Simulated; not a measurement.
## LiGeN (P6_3mc): G0W0 under other settings

A base run on LiGeN (P6_3mc), then changed inputs.

Program: an electronic-structure code. Level of theory: G0W0 on PBE, plane waves, PAW; PAW set soft_1. Results are calculated unless marked as measured.

## 1. Starting point

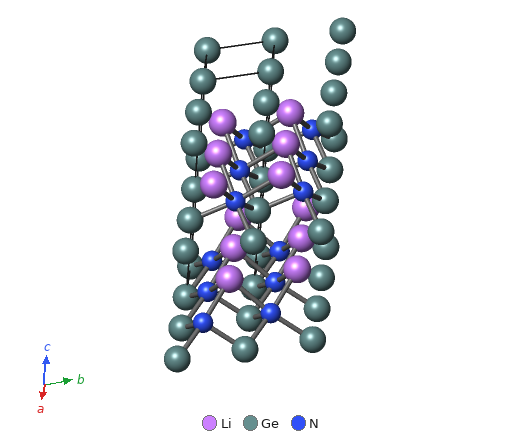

The starting structure, seen slightly off an axis (lithium purple, germanium teal, nitrogen blue). 3×2×1 cells are drawn. Bonds to atoms that aren't drawn are left out. Some periodic images of atoms are drawn too.

The cell and positions are those that the Materials Project relaxed with its own functionals (PBE, PBE+U or r2SCAN), kept fixed.

## 2. The base run: 6×6×2 mesh, 168 empty bands, screening to 100 eV, PAW set soft_1 files

Now the one-shot GW correction: screening in the RPA, then the self-energy of the levels asked for. This step takes PAW set soft_1 files.

Contents of input.yaml:

```yaml
crystal:
  lattice:
    - [3.0124085355, 0.0, 0.0]
    - [-1.5062042677, 2.6088223183, 0.0]
    - [0.0, 0.0, 9.419459]
  atoms:
    - { symbol: Li, position: [0.66666667, 0.33333333, 0.743392] }
    - { symbol: Li, position: [0.33333333, 0.66666667, 0.243392] }
    - { symbol: Ge, position: [0.0, 0.0, 0.498023] }
    - { symbol: Ge, position: [0.0, 0.0, 0.998023] }
    - { symbol: "N", position: [0.33333333, 0.66666667, 0.603223] }
    - { symbol: "N", position: [0.66666667, 0.33333333, 0.103223] }
kpoints:
  mp_grid: { grid: [6, 6, 2] }
hamiltonian:
  xc: pbe
  pseudopotentials: { kind: paw, paw: { folder: soft_1 } }
scf:
  occupations: { method: fixed }
gw:
  n_empty_bands: 168
  ecut_chi: 100
  qp_bands: [v2, c2]
  qp_kpoints: band_edges
  screening: { model: contour_deformation }
```

The run is started by

```sh
> dft run input.yaml --threads 2 --pin off --max-ram 92160MiB --backend cuda --events-out ev --progress --plain --runs-dir out --devices 1 --max-vram 13GiB
```

Numbers of over 12 decimals in the logs are rounded to 6 here.

The log of the run:

```text
GPUs: using 1 of 1 available (devices: 1).
Engine: dft, x86_64-unknown-linux-gnu
Pseudopotentials: kind: paw
Pseudopotential: Li, paw, valence charge 3, recommended cutoff 420 eV (normal), soft_1/Li.paw
Pseudopotential: Ge, paw, valence charge 14, recommended cutoff 420 eV (normal), soft_1/Ge.paw
Pseudopotential: N, paw, valence charge 5, recommended cutoff 420 eV (normal), soft_1/N.paw
Functional definition: PBE
  parameter kappa = 0.804
  parameter beta = 0.066725
  exchange = pbe_x(kappa = kappa, mu = beta*pi^2/3)
  correlation = pbe_c(beta = beta)
device memory: the entry about to start is reckoned to put 0.8 GiB on a device that reports 42.8 GiB free (of which the cap on the GPU budget leaves the run 13.0 GiB)
GPU FFT provider: cuFFT
GPU libraries: cuBLAS 13.8.2, cuFFT 12.4.0, cuSOLVER 12.3.4
Crystal: 6 atoms, lattice volume = 74.026 Å³
Basis set: ecut = 420 eV, 1399 PW (Γ)
Bands: 28, of which v1, the nominal top of the filled ones, is band 22 counted from 1 (21 counted from 0)
Symmetry: 12 space group operations
Space group: P63mc (ITA 186), of the structure as read, at distance tolerance 4.2e-5 Å
k-points: 14 of 72
Non-local potential: Li, projectors of the file, l = 0: 3, l = 1: 2, l = 2: 1
Non-local potential: Ge, projectors of the file, l = 0: 2, l = 1: 2, l = 2: 3, l = 3: 1
Non-local potential: N, projectors of the file, l = 0: 2, l = 1: 2, l = 2: 1
PAW form: soft (Blöchl's): semilocal exchange-correlation on the pseudo side does not see the compensation charge
PAW one-centre angular grid: Li, 110 points (default); XC on 96 Gauss nodes
PAW one-centre angular grid: Ge, 590 points (default); XC on 64 Gauss nodes
PAW one-centre angular grid: N, 110 points (default); XC on 64 Gauss nodes
Initial density: superposition of atomic densities (chi_scale 0.1, normalization cell, long waves kept (reshape's long-wave potential 0.12 eV rms))
Initial wavefunctions: pseudopotential atomic-orbital guess
GPU buffer pool allocated for 36864 grid points (all kernels)
GPU transforms: local potential and band sums: pruned to the plane-wave sphere, on 24×24×64
Functional: x = pbe(κ = 0.804, μ = 0.219515), c = pbe(β = 0.066725)
SCF iter   1: F=—  HF=-9769.977535 eV  |F-HF|=—  |Δ(HF+E_count)|=         —  Δρ=6.83e-2  dr2=3.07e0  ethr=3.10e-3  ⟨swp⟩=4.0  Hψ=1438  notcnv=0  defer=33
preconditioner: auto → Resta (q_TF=auto, 2.502 Å⁻¹)  ε∞=2.8  [insulator: Δε(μ)=1.650 eV  Ē_g=20.311 eV  n_scr=24 (ndim 8)  ℏωp=27.3 eV  f_vac=0.000  ε∞_Penn≈2.8]
SCF iter   2: F=—  HF=-9769.208222 eV  |F-HF|=—  |Δ(HF+E_count)|=   7.69e-1  Δρ=3.31e-2  dr2=5.44e-1  ethr=3.10e-3  ⟨swp⟩=2.0  Hψ=652  notcnv=0  defer=52
SCF iter   3: F=—  HF=-9769.110578 eV  |F-HF|=—  |Δ(HF+E_count)|=   9.76e-2  Δρ=1.42e-2  dr2=1.21e-1  ethr=1.24e-3  ⟨swp⟩=2.1  Hψ=482  notcnv=0  defer=55
[...]
E_xc         = -280.879534
  E_vxc        = -305.082537  (∫ρ·V_xc dr)
  E_paw        = -4331.039587  (= ΣΔE_a)
  E_vpaw       = -658.828167  (= ΣTr[D̂ρ^β])
  E_aug_tail   = 0.002326  (compensation charges beyond the density's cutoff)
  E_ewald      = -3167.999191
  E_smearing   = -0.000000  (= −TS)
  E_closure    = 0.000000  (closes the sum)
  Σ components = -9769.099719   (vs F -9769.099719, Δ=0.00e0)
--- Band table (eV; the first three rows and the last of 14) ---
  k-point 0: bands = [... 18 lower, 6.4820, 6.4833, 6.4833, 7.3003, 10.1465, 11.1052, 14.7704, 15.1786, ... 2 higher]
  k-point 1: bands = [... 18 lower, 6.4827, 6.4827, 6.4827, 6.4827, 10.7690, 10.7690, 14.9735, 14.9735, ... 2 higher]
  k-point 2: bands = [... 18 lower, 5.5700, 6.0101, 6.0361, 7.5131, 11.2091, 12.3259, 13.5923, 13.8388, ... 2 higher]
  k-point 13: bands = [... 18 lower, 4.4853, 4.4853, 6.8044, 6.8044, 10.0211, 10.0211, 12.0109, 12.0109, ... 2 higher]
--- G₀W₀: contour deformation, 7 samples at zero and on the imaginary axis and 1 off it, 72 q-points, 168 empty bands' worth ---
  eigenvalues of the whole cell's RPA ε∞ on this k-mesh (on a slab, of 1 + 4πα/V) = 5.7997, 8.5908, 8.5908; static W/v taken at q = 0 is 0.128761
  bands read: the sum over 190 bands ends inside a degenerate multiplet in 1 slot, whose members it reads at an even weight; the widest, k=1: bands 189 to 192 (counted from 1) at 2/4 each
  gw.qp_kpoints: band_edges: 12 of 14 stored k-points solved, in 1 pass; an edge of the gap read off the rows below is read off those points alone
    valence top: of the k-points left out ik 5 came nearest to being solved in a further pass, in band 21 (counted from 1, as in the quasiparticle table): it holds the edge there only if its correction is more favourable than any solved in that band by at least 0.599 eV; those differ by 0.383 eV
    conduction bottom: of the k-points left out ik 11 came nearest to being solved in a further pass, in band 24 (counted from 1, as in the quasiparticle table): it holds the edge there only if its correction is more favourable than any solved in that band by at least 1.213 eV; those differ by 0.473 eV
    ik  band        ε_KS         Σx   Σc(E_QP)       V_xc       Z   E_QP_lin       E_QP  E_QP is
     0    21      6.4833   -21.5983     3.0635   -18.3506  0.7386     6.2985     6.2991  root
     0    22      7.3003   -18.4841     2.5383   -15.6312  0.7360     6.9838     6.9857  root
     0    23     10.1465    -9.7921    -3.9598   -14.2555  0.7816    10.6534    10.6501  root
     0    24     11.1052   -10.2162    -4.4352   -15.3413  0.7727    11.8030    11.7951  root
     1    21      6.4827   -21.5990     3.0631   -18.3522  0.7385     6.2984     6.2990  root
     1    22      6.4827   -21.5990     3.0631   -18.3522  0.7385     6.2984     6.2990  root
     1    23     10.7690   -10.3579    -4.2004   -15.1913  0.7738    11.4082    11.4020  root
     1    24     10.7690   -10.3579    -4.2004   -15.1913  0.7738    11.4082    11.4020  root
[...]
13    21      6.8044   -15.8717     1.6060   -13.7431  0.7565     6.2765     6.2818  root
    13    22      6.8044   -15.8717     1.6060   -13.7431  0.7565     6.2765     6.2818  root
    13    23     10.0211    -8.6289    -3.5593   -12.4793  0.7725    10.3134    10.3121  root
    13    24     10.0211    -8.6289    -3.5593   -12.4793  0.7725    10.3134    10.3121  root
[key lines of the parts left out:]
SCF converged after 8 iterations
Free energy (F): -9769.099719 eV
Fermi energy:    7.578000 eV
```

Wall time 22 s (1 × NVIDIA H100 80GB HBM3 (shared by 6 runs) with 2 threads of AMD EPYC 7R13 (Zen 3), shared host); peak memory 1.2 GiB; 32 s of CPU time.

In the SCF lines HF is the Harris–Foulkes energy and dr2 the Hartree energy of the density residual, in eV; the loop may stop once dr2 is under the threshold and the program's other checks hold. Hψ counts applications of the Hamiltonian.

This step gave:

- bands summed: 190
- RPA ε∞ on this mesh (eigenvalues): 5.800, 8.591, 8.591
- plane waves in the screening matrix: 177
- q-points in the mesh: 72
- G0W0 gap on the mesh: 2.069 eV
- k of the valence top: 0.1667, 0.1667, 0
- k of the conduction bottom: 0, -0.5, 0
- starting gap on the mesh: 1.467 eV
- Z at the valence top: 0.7442
- Z at the conduction bottom: 0.7758
- least direct G0W0 gap on the computed points: 3.244 eV

The gap on the mesh goes from 1.47 eV to 2.07 eV, a correction of +0.60 eV. Between the two edge states, bare exchange in place of the xc potential would open the gap by 6.01 eV, and correlation takes back 5.41 eV.

## 3. Variant: potentials

Other atomic data (norm-conserving) test the pseudisation: the cutoff goes from 420 to 1240 eV, with the same valence electrons.

This step: G0W0 on PBE, plane waves, norm-conserving pseudopotentials.

Changes to input.yaml since step 2:

```diff
@@ -16,3 +16,3 @@
   xc: pbe
-  pseudopotentials: { kind: paw, paw: { folder: soft_1 } }
+  pseudopotentials: { kind: nc }
 scf:
```

The log of the run:

```text
GPUs: using 1 of 1 available (devices: 1).
[...]
GPU FFT provider: cuFFT
GPU libraries: cuBLAS 13.8.2, cuFFT 12.4.0, cuSOLVER 12.3.4
Crystal: 6 atoms, lattice volume = 74.026 Å³
Basis set: ecut = 1240 eV, 7345 PW (Γ)
Bands: 28, of which v1, the nominal top of the filled ones, is band 22 counted from 1 (21 counted from 0)
[... 1 set-up line as in the run before ...]
[...]
k-points: 14 of 72
[...]
GPU buffer pool allocated for 155520 grid points (all kernels)
[...]
SCF iter   1: F=—  HF=-5846.451419 eV  |F-HF|=—  |Δ(HF+E_count)|=         —  Δρ=6.14e-2  dr2=3.00e0  ethr=3.10e-3  ⟨swp⟩=4.1  Hψ=1420  notcnv=0  defer=55
[...]
SCF iter   8: F=-5845.662981 eV  HF=-5845.662981 eV  |F-HF|=4.31e-9  |Δ(HF+E_count)|=   1.98e-7  Δρ=2.78e-6  dr2=5.08e-9  ethr=2.27e-10  ⟨swp⟩=9.9  Hψ=1509  notcnv=0
SCF 1 converged in 8 iterations: F = -5845.662981 eV  dr2 = 5.08e-9
[...]
0    21      7.0628   -21.6036     3.0628   -18.3545  0.7383     6.8760     6.8766  root
     0    22      7.8722   -18.4772     2.5393   -15.6226  0.7356     7.5549     7.5569  root
     0    23     10.7269    -9.8019    -3.9548   -14.2663  0.7815    11.2400    11.2365  root
     0    24     11.6796   -10.2330    -4.4274   -15.3533  0.7726    12.3807    12.3726  root
     1    21      7.0624   -21.6041     3.0625   -18.3556  0.7383     6.8759     6.8764  root
     1    22      7.0624   -21.6041     3.0625   -18.3556  0.7383     6.8759     6.8764  root
     1    23     11.3456   -10.3686    -4.1944   -15.1998  0.7736    11.9887    11.9824  root
     1    24     11.3456   -10.3686    -4.1944   -15.1998  0.7736    11.9887    11.9824  root
[...]
13    21      7.3852   -15.8501     1.6074   -13.7334  0.7561     6.8708     6.8758  root
    13    22      7.3852   -15.8501     1.6074   -13.7334  0.7561     6.8708     6.8758  root
    13    23     10.5902    -8.6217    -3.5608   -12.4733  0.7722    10.8823    10.8811  root
    13    24     10.5902    -8.6217    -3.5608   -12.4733  0.7722    10.8823    10.8811  root
[key lines of the parts left out:]
SCF converged after 8 iterations
Free energy (F): -5845.662981 eV
Fermi energy:    8.155016 eV
```

Run time: 20 s. Hardware: 1 × NVIDIA H100 80GB HBM3 (shared by 6 runs) with 2 threads; peak memory 1.5 GiB.

The G0W0 gap on the mesh is 2.057 eV.

Against the base:

```
setting            base          variant
  files  PAW set soft_1  norm-conserving
```

```
                                    quantity  variant   base
                    starting gap on the mesh    1.456  1.467
                        G0W0 gap on the mesh    2.057  2.069
least direct G0W0 gap on the computed points    3.222  3.244
                        Z at the valence top    0.744  0.744
                  Z at the conduction bottom    0.776  0.776
```

## 4. Variant: potentials

This step: G0W0 on PBE, plane waves, PAW.

Changes to input.yaml since step 3:

```diff
@@ -16,3 +16,3 @@
   xc: pbe
-  pseudopotentials: { kind: nc }
+  pseudopotentials: { kind: paw, source: dft }
 scf:
```

The log of the run:

```text
GPUs: using 1 of 1 available (devices: 1).
[...]
GPU FFT provider: cuFFT
GPU libraries: cuBLAS 13.8.2, cuFFT 12.4.0, cuSOLVER 12.3.4
Crystal: 6 atoms, lattice volume = 74.026 Å³
Basis set: ecut = 870 eV, 4335 PW (Γ)
Bands: 28, of which v1, the nominal top of the filled ones, is band 22 counted from 1 (21 counted from 0)
[... 1 set-up line as in the run before ...]
[...]
k-points: 14 of 72
[...]
GPU buffer pool allocated for 86400 grid points (all kernels)
[...]
SCF iter   1: F=—  HF=-9778.226348 eV  |F-HF|=—  |Δ(HF+E_count)|=         —  Δρ=5.93e-2  dr2=2.86e0  ethr=3.10e-3  ⟨swp⟩=5.0  Hψ=1612  notcnv=0  defer=45
[...]
SCF iter   8: F=-9777.542852 eV  HF=-9777.542852 eV  |F-HF|=1.37e-8  |Δ(HF+E_count)|=   5.18e-7  Δρ=5.34e-6  dr2=2.00e-8  ethr=2.27e-10  ⟨swp⟩=13.0  Hψ=2161  notcnv=0
SCF 1 converged in 8 iterations: F = -9777.542852 eV  dr2 = 2.00e-8
[...]
0    21      7.2887   -21.6052     3.0597   -18.3583  0.7386     7.1009     7.1015  root
     0    22      8.1097   -18.4810     2.5343   -15.6275  0.7361     7.7886     7.7906  root
     0    23     10.9658    -9.7792    -3.9614   -14.2420  0.7817    11.4705    11.4672  root
     0    24     11.9265   -10.2063    -4.4370   -15.3275  0.7727    12.6184    12.6106  root
     1    21      7.2884   -21.6057     3.0593   -18.3594  0.7386     7.1009     7.1014  root
     1    22      7.2884   -21.6057     3.0593   -18.3594  0.7386     7.1009     7.1014  root
     1    23     11.5894   -10.3469    -4.2024   -15.1778  0.7738    12.2241    12.2180  root
     1    24     11.5894   -10.3469    -4.2024   -15.1778  0.7738    12.2241    12.2180  root
[...]
13    21      7.6125   -15.8670     1.6042   -13.7398  0.7565     7.0842     7.0895  root
    13    22      7.6125   -15.8670     1.6042   -13.7398  0.7565     7.0842     7.0895  root
    13    23     10.8302    -8.6319    -3.5621   -12.4822  0.7726    11.1196    11.1184  root
    13    24     10.8302    -8.6319    -3.5621   -12.4822  0.7726    11.1196    11.1184  root
[key lines of the parts left out:]
SCF converged after 8 iterations
Free energy (F): -9777.542852 eV
Fermi energy:    8.386511 eV
```

Elapsed: 22 s, on 1 × NVIDIA H100 80GB HBM3 (shared by 6 runs) with 2 threads; peak memory 1.4 GiB.

The G0W0 gap on the mesh is 2.072 eV.

Against the base:

```
setting            base   variant
  files  PAW set soft_1  hard PAW
```

```
                                    quantity  variant   base
                    starting gap on the mesh    1.469  1.467
                        G0W0 gap on the mesh    2.072  2.069
least direct G0W0 gap on the computed points    3.245  3.244
                        Z at the valence top    0.744  0.744
                  Z at the conduction bottom    0.776  0.776
```

## 5. Variant: frequency model

A plasmon pole stands in for the full frequency dependence of the screening; this run shows what that costs in accuracy.

This step: G0W0 on PBE, plane waves, PAW; PAW set soft_1.

Changes to input.yaml since step 4:

```diff
@@ -16,3 +16,3 @@
   xc: pbe
-  pseudopotentials: { kind: paw, source: dft }
+  pseudopotentials: { kind: paw, paw: { folder: soft_1 } }
 scf:
@@ -24,2 +24,2 @@
   qp_kpoints: band_edges
-  screening: { model: contour_deformation }
+  screening: { model: godby_needs }
```

The log of the run:

```text
GPUs: using 1 of 1 available (devices: 1).
[...]
GPU FFT provider: cuFFT
GPU libraries: cuBLAS 13.8.2, cuFFT 12.4.0, cuSOLVER 12.3.4
Crystal: 6 atoms, lattice volume = 74.026 Å³
Basis set: ecut = 420 eV, 1399 PW (Γ)
Bands: 28, of which v1, the nominal top of the filled ones, is band 22 counted from 1 (21 counted from 0)
[... 1 set-up line as in the run before ...]
[...]
k-points: 14 of 72
[...]
GPU buffer pool allocated for 36864 grid points (all kernels)
[...]
SCF iter   1: F=—  HF=-9769.977535 eV  |F-HF|=—  |Δ(HF+E_count)|=         —  Δρ=6.83e-2  dr2=3.07e0  ethr=3.10e-3  ⟨swp⟩=4.0  Hψ=1438  notcnv=0  defer=33
[...]
SCF iter   8: F=-9769.099719 eV  HF=-9769.099719 eV  |F-HF|=4.58e-8  |Δ(HF+E_count)|=   2.17e-6  Δρ=7.52e-6  dr2=3.68e-8  ethr=2.27e-10  ⟨swp⟩=6.4  Hψ=1450  notcnv=0
SCF 1 converged in 8 iterations: F = -9769.099719 eV  dr2 = 3.68e-8
[...]
0    21      6.4833   -21.5983     3.1110   -18.3506  0.7664     6.3465     6.3466  root
     0    22      7.3003   -18.4841     2.5333   -15.6312  0.7709     6.9801     6.9807  root
     0    23     10.1465    -9.7921    -3.9739   -14.2555  0.8031    10.6373    10.6359  root
     0    24     11.1052   -10.2162    -4.4132   -15.3413  0.7981    11.8203    11.8171  root
     1    21      6.4827   -21.5990     3.1106   -18.3522  0.7664     6.3463     6.3465  root
     1    22      6.4827   -21.5990     3.1106   -18.3522  0.7664     6.3463     6.3465  root
     1    23     10.7690   -10.3579    -4.1876   -15.1913  0.7979    11.4173    11.4147  root
     1    24     10.7690   -10.3579    -4.1876   -15.1913  0.7979    11.4173    11.4147  root
[...]
13    21      6.8044   -15.8717     1.5517   -13.7431  0.7899     6.2257     6.2275  root
    13    22      6.8044   -15.8717     1.5517   -13.7431  0.7899     6.2257     6.2275  root
    13    23     10.0211    -8.6289    -3.5695   -12.4793  0.7990    10.3024    10.3020  root
    13    24     10.0211    -8.6289    -3.5695   -12.4793  0.7990    10.3024    10.3020  root
[key lines of the parts left out:]
SCF converged after 8 iterations
Free energy (F): -9769.099719 eV
Fermi energy:    7.578000 eV
```

The job ended after 24 s (1 × NVIDIA H100 80GB HBM3 (shared by 6 runs) with 2 threads; peak memory 1.3 GiB).

The G0W0 gap on the mesh is 2.055 eV.

Against the base:

```
        setting                 base       variant
frequency model  contour deformation  plasmon pole
```

```
                                    quantity  variant   base
                    starting gap on the mesh    1.467  1.467
                        G0W0 gap on the mesh    2.055  2.069
least direct G0W0 gap on the computed points    3.290  3.244
                        Z at the valence top    0.775  0.744
                  Z at the conduction bottom    0.799  0.776
```

## 6. Results

| Quantity | Value |
| --- | --- |
| base | 2.07 eV, 22 s |
| potentials | 2.06 eV, 20 s |
| potentials | 2.07 eV, 22 s |
| frequency model | 2.05 eV, 24 s |

Potentials: the gap moves by −0.01 eV (the plane-wave cutoff goes from 420 to 1240 eV). Potentials: the gap moves by +0.003 eV (the plane-wave cutoff goes from 420 to 870 eV). Frequency model: the gap moves by −0.01 eV. All runs here use a coarse mesh and modest cutoffs; they test settings and are not final values. The many-body steps are scalar-relativistic: spin-orbit coupling is not in them.

[Paths, hosts, dates, memory and timing lines, banners, echoed tables and standing remarks are left out of the program output.]

[Logs are printed without paths, hosts, clocks, repeated set-up lines and the standing remarks that a program may print on its own settings, such as how far it seeks lower states.]

[Runs of the session that timed out or met a known fault of the program may be left out.]

[Cells called generated may have been cut or substituted from an entry of the Crystallography Open Database or the Materials Project.]

[Hosts, paths, dates, database ids (printed as entryN), source tags and the programs' standing remarks are cut or masked in the printed files.]
